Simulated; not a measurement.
# CaO (Lime, Fm-3m): optical mode 2 T1u, doublet against strain, fitted and tested on a withheld row

System: CaO (Lime, Fm-3m), 1 O and 1 Ca in the cell. From the study “CaO (Lime, Fm-3m): modes against biaxial strain in the (111) plane”.

Method: DFT PBE, scalar-relativistic, plane waves, PAW; PAW set soft_1. Settings shared by all rows: cutoff 420 eV, 8×8×8 k-mesh. These are harmonic frequencies at zero temperature: anharmonic shifts, linewidths and thermal expansion are left out. Only the zone centre was solved, so an instability at another wavevector cannot show here.

Without the LO-TO term; optical modes are counted from below at rest and tracked from member to member by their patterns, and modes that stay within 0.3 cm⁻¹ of each other stand once; labels, where given, are those at rest; the edges not held and the atoms are relaxed in each cell.

Computed values, one withheld:

```tsv
strain (%)	optical mode 2 T1u, doublet (cm⁻¹)
-4	291.86
-3	283.47
-2	274.54
-1	265.09
0	255.10
1	244.62
2	233.60
3	?
4	209.96
```

Choose a law, fit it, and give the withheld optical mode 2 T1u, doublet (strain = 3 %).

**Law.** A mode that keeps its pattern shifts smoothly with strain, linearly at first; a cubic holds the slope and its change. In symbols, ω = c0 + c1 x + c2 x² + c3 x³, x in %, with optical mode 2 T1u, doublet in cm⁻¹.

**Fit.** Least squares on 8 rows gives c0 = 255.115, c1 = -10.2358, c2 = -0.26261 and c3 = -1.2360e-4.

```tsv
strain (%)	computed	fit	computed − fit
-4	291.86	291.864	-0.004
-3	283.47	283.462	0.008
-2	274.54	274.537	0.003
-1	265.09	265.088	0.002
0	255.10	255.115	-0.015
1	244.62	244.616	0.004
2	233.60	233.592	0.008
4	209.96	209.962	-0.002
```

At zero strain the mode shifts by -10.2 cm⁻¹, or -4.01 %, for each percent of strain.

**Prediction.** At strain = 3 % the law predicts 222.041 cm⁻¹. The computed value is 222.06 cm⁻¹, 0.019 above the prediction (under 0.1 % of it). The row lies between fitted rows, so this is an interpolation. The miss is 2.7 times the rms residual of the fit, 0.007.

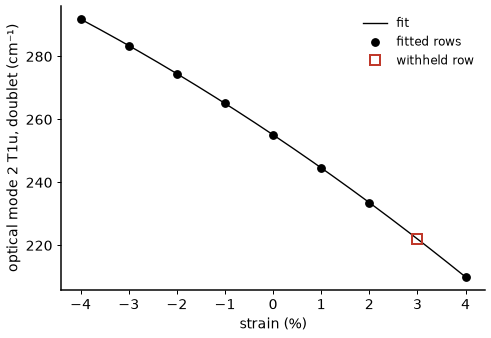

The rows, the fitted law and the withheld row.

Measured cost of this study's runs, whether or not they are used above (PBE, CaO, 2 atoms, k-mesh 8×8×8, cutoff 420 eV), all on 4 threads of Arm Neoverse V1, shared host:

| run | runs | wall time |
| --- | --- | --- |
| cell relaxation | 10 | 0.92 to 2.9 s each |
| DFPT phonons | 9 | 6.7 to 9.8 s each |

[Logs are printed without paths, hosts, clocks, repeated set-up lines and the standing remarks that a program may print on its own settings, such as how far it seeks lower states.]

[Hosts, paths, dates, database ids (printed as entryN), source tags and the programs' standing remarks are cut or masked in the printed files.]
